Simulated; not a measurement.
# Charge states of H_i in GaP

An H interstitial, placed behind a P atom, on its antibonding side (H_i) in GaP (F4̄3m), in a supercell of 54 atoms. The energies are r²SCAN results of an electronic-structure code. Formation energies are given with chemical potentials of the pure elements. Each straight piece belongs to one charge state, whose charge is the slope; dots mark the transition levels.

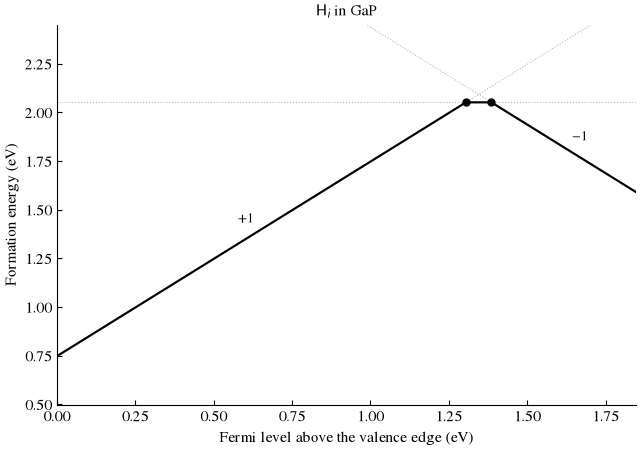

As the Fermi level rises through the gap, the lowest state goes +1 → 0 → −1. The transition levels are ε(+1/0) = 1.30 eV and ε(0/−1) = 1.39 eV, counted from the valence edge. The range of 0 is narrower than the shift that the finite-size corrections give these levels, so it is uncertain.

```
charge state  formation energy at the valence edge (eV)  at the conduction edge (eV)
          +1                                       0.75                         2.59
           0                                       2.05                         2.05
          −1                                       3.44                         1.59
```

Charge states from +1 to −1 were run. Only this site was run; in some charge states another one may be lower. The corrections for finite cell size reach 0.17 eV. The gap is 1.85 eV in r²SCAN, as a rule still less than the measured one. H is taken from the pure element. If one of its compounds is more stable under these conditions, the defect costs more, by the same amount in every charge state.

Unless a measurement is named, the values are calculated.

Wall times in the study that this comes from, which may hold more runs than are used here, on shared hosts:

| run | level | formula | atoms | charge | k-mesh | cutoff | hardware | runs | wall time |
| --- | --- | --- | --- | --- | --- | --- | --- | --- | --- |
| cell relaxation | r2SCAN | GaP | 2 | 0 | 9×9×9 | 500 eV | 1 × NVIDIA GB200 (shared by up to 2 runs) with 32 threads of Arm Neoverse V2 | 1 | 1.4 s |
| SCF | r2SCAN | GaP | 2 | 0 | 9×9×9 | 500 eV | 1 × NVIDIA GB200 (shared by up to 2 runs) with 32 threads of Arm Neoverse V2 | 1 | 1.1 s |
| SCF | r2SCAN | GaP | 54 | 0 | 1×1×1 | 500 eV | 1 × NVIDIA GB200 (shared by up to 2 runs) with 32 threads of Arm Neoverse V2 | 2 | 1.2 to 1.4 s each |
| relaxation of atoms | r2SCAN | Ga27P27H | 55 | -1 | 2×2×2 | 500 eV | 1 × NVIDIA GB200 (shared by up to 2 runs) with 32 threads of Arm Neoverse V2 | 1 | 9.1 s |
| relaxation of atoms | r2SCAN, spin-polarised | Ga27P27H | 55 | 0 | 2×2×2 | 500 eV | 1 × NVIDIA GB200 (shared by up to 2 runs) with 32 threads of Arm Neoverse V2 | 1 | 16 s |
| relaxation of atoms | r2SCAN | Ga27P27H | 55 | +1 | 2×2×2 | 500 eV | 1 × NVIDIA GB200 (shared by up to 2 runs) with 32 threads of Arm Neoverse V2 | 1 | 16 s |
| relaxation of atoms | r2SCAN | GaP | 2 | 0 | 6×6×6 | 500 eV | 1 × NVIDIA GB200 (shared by up to 2 runs) with 32 threads of Arm Neoverse V2 | 1 | 2.6 s |
| SCF, from a saved state | r2SCAN | Ga27P27H | 55 | -1 | 2×2×2 | 500 eV | 1 × NVIDIA GB200 (shared by up to 2 runs) with 32 threads of Arm Neoverse V2 | 1 | 3 s |
| SCF and fields at the nuclei, from a saved state | r2SCAN, spin-polarised | Ga27P27H | 55 | 0 | 2×2×2 | 500 eV | 1 × NVIDIA GB200 (shared by up to 2 runs) with 32 threads of Arm Neoverse V2 | 1 | 7.8 s |
| SCF, from a saved state | r2SCAN | Ga27P27H | 55 | +1 | 2×2×2 | 500 eV | 1 × NVIDIA GB200 (shared by up to 2 runs) with 32 threads of Arm Neoverse V2 | 1 | 3.2 s |
| SCF and bands | r2SCAN | GaP | 2 | 0 | 6×6×6 | 500 eV | 1 × NVIDIA GB200 (shared by up to 2 runs) with 32 threads of Arm Neoverse V2 | 1 | 2.5 s |
| place-levels (post-processing) | r2SCAN | Ga27P27H | 55 | 0 | – | – | 32 threads of Arm Neoverse V2 | 1 | 0.16 s |

Each time is that of one step. Some steps read the files of earlier runs, which need not all be listed here.
